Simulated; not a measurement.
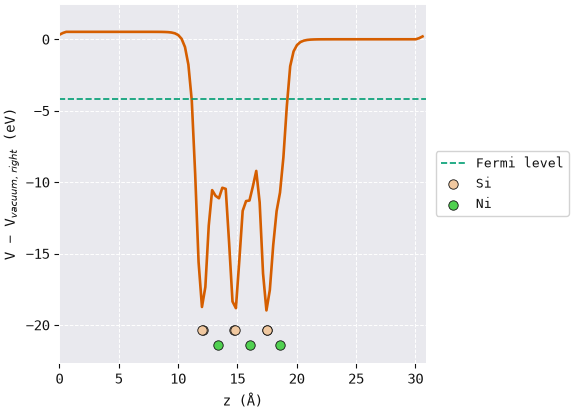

Plane-averaged electrostatic potential energy of an electron across the slab; circles at the bottom mark the heights of the atoms.

System: Si$_{2}$Ni (slab), 9 atoms in the cell.

```cif
data_structure
_symmetry_space_group_name_H-M 'P 1'
_symmetry_Int_Tables_number 1
_cell_length_a 3.8677
_cell_length_b 3.8677
_cell_length_c 30.8915
_cell_angle_alpha 90.000
_cell_angle_beta 90.000
_cell_angle_gamma 90.000
_cell_volume 462.11
loop_
_atom_site_label
_atom_site_type_symbol
_atom_site_fract_x
_atom_site_fract_y
_atom_site_fract_z
_atom_site_occupancy
Si1 Si 0.00000 0.00000 0.53866 1
Si2 Si 0.50000 0.50000 0.53739 1
Ni1 Ni 0.00000 0.50000 0.58135 1
Si3 Si 0.50000 0.50000 0.62469 1
Si4 Si 0.00000 0.00000 0.62690 1
Ni2 Ni 0.50000 0.00000 0.66703 1
Si5 Si 0.00000 0.00000 0.71377 1
Si6 Si 0.50000 0.50000 0.71366 1
Ni3 Ni 0.00000 0.50000 0.74990 1
```

Level of theory: DFT PBE, scalar-relativistic, plane waves, PAW, no spin polarisation, 9×9×1 k mesh, 420 eV cutoff.

Question: What is the work function?

Answer: The work function is 4.19 eV at the right face and 4.71 eV at the left.

Question: Do the two faces differ, and what does that say about the slab's dipole?

Answer: The vacuum level is 0.52 eV higher at the left than at the right, so the slab carries a dipole along its normal; the ramp in the vacuum, at or near the edge of the plot, is the dipole correction that keeps each side flat.

Question: How thick are slab and vacuum?

Answer: The outermost atoms are 6.6 Å apart, which leaves 24.3 Å of vacuum in a cell 30.9 Å high.

The run has no spin polarisation, so a magnetic state may lie lower. The atoms aren't at rest in this cell (largest force 0.9 eV/Å), so the relaxed material can differ.

The PBE single point behind this (9 atoms in its input) needed 72 s of wall time on 4 threads of Intel Xeon at 2.5 GHz (Skylake/Cascade Lake), with a peak memory of 1 GiB. The command was `dft run input.yaml --threads 4 --pin off --max-ram 10240MiB --backend cpu --events-out ev --progress --plain --runs-dir out`. The host was shared, and the program was a development build.
